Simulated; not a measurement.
**Run report: C$_{2}$H$_{6}$LiN, single-point calculation**

The run: single-point calculation of C$_{2}$H$_{6}$LiN. Method and program: RKS r2SCAN-D4/def2-TZVPP.

The geometry comes from this level: PBE0-D4/def2-TZVP.

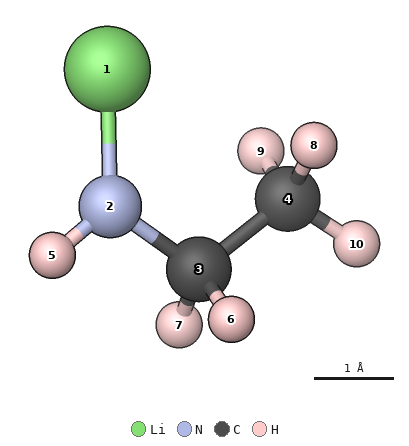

Figure 1. The structure as given in the input (ball-and-stick view, seen at a tilt; atoms are numbered from 1 in the order of the input). Sticks mark near contacts.

The input:
```yaml
crystal:
  periodic: [false, false, false]
  atoms:
    - {symbol: Li, position_ang: [-2.057521, 0.308833, -1.057351]}
    - {symbol: N, position_ang: [-0.355223, 0.644045, -1.152582]}
    - {symbol: C, position_ang: [0.606987, 0.206455, -0.176643]}
    - {symbol: C, position_ang: [-0.078898, -0.578112, 0.928125]}
    - {symbol: H, position_ang: [0.128406, 1.163047, -1.875334]}
    - {symbol: H, position_ang: [1.394264, -0.443425, -0.603825]}
    - {symbol: H, position_ang: [1.152158, 1.042582, 0.301176]}
    - {symbol: H, position_ang: [-0.582868, -1.461179, 0.513662]}
    - {symbol: H, position_ang: [-0.828466, 0.046403, 1.431818]}
    - {symbol: H, position_ang: [0.621160, -0.928646, 1.690956]}
basis:
  gaussian: {orbitals: def2-TZVPP}
hamiltonian: {xc: r2scan, dispersion: d4}
```

Hardware: 2 threads of Arm Neoverse V1, 23 GiB of memory available, shared host.

Run as:
```bash
dft run in.yaml --threads 2 --pin off --events-out ev --progress --plain --max-ram 4352MiB
```

The program's output:
```
Functional definition: r2SCAN
  name "r2SCAN"
  cite "Furness, Kaplan, Ning, Perdew & Sun, J. Phys. Chem. Lett. 11, 8208 (2020) doi:10.1021/acs.jpclett.0c02405"
  cite "Furness, Kaplan, Ning, Perdew & Sun, J. Phys. Chem. Lett. 11, 9248 (2020) doi:10.1021/acs.jpclett.0c03077"
  parent r2scan
  parameter k0 = 0.174
  parameter k1 = 0.065
  parameter a1 = 4.9479
  exchange = r2scan_x(k0 = k0, k1 = k1, a1 = a1)
  correlation = r2scan_c
1014 factors; their error is unknown
mean field evaluation 1: about -3848.7155 eV, gradient 8.6e1 eV
mean field evaluation 2: about -3734.6449 eV, gradient 1.7e2 eV
mean field evaluation 4: about -3864.5373 eV, gradient 2.0e1 eV
mean field evaluation 8: about -3865.4750 eV, gradient 6.5e-2 eV
mean field evaluation 16: about -3865.4550 eV, gradient 6.1e-5 eV
mean field -3865.45497973 eV, -142.0528504054 hartree, gradient 8.2e-6 eV, S^2 0.000000; 0 other end points of the search recorded, 0 dependent functions left out
reference -3865.45499626 eV, -142.0528510131 hartree; 14, 14 occupied and 182, 182 virtual orbitals, 1014 factors
Total energy: -3865.49199505 eV, -142.0542106934 hartree
```

Key numbers:

```json
{"quantity": "outcome", "value": "converged"}
{"quantity": "total energy", "value": "−3865.4920 eV"}
{"quantity": "mean-field energy", "value": "−3865.4550 eV"}
{"quantity": "dispersion energy", "value": "−0.0370 eV"}
{"quantity": "SCF solution under orbital rotations", "value": "stable"}
{"quantity": "wall time", "value": "4.2 s (CPU time 7.9 s)"}
{"quantity": "peak memory", "value": "0.39 GiB"}
```
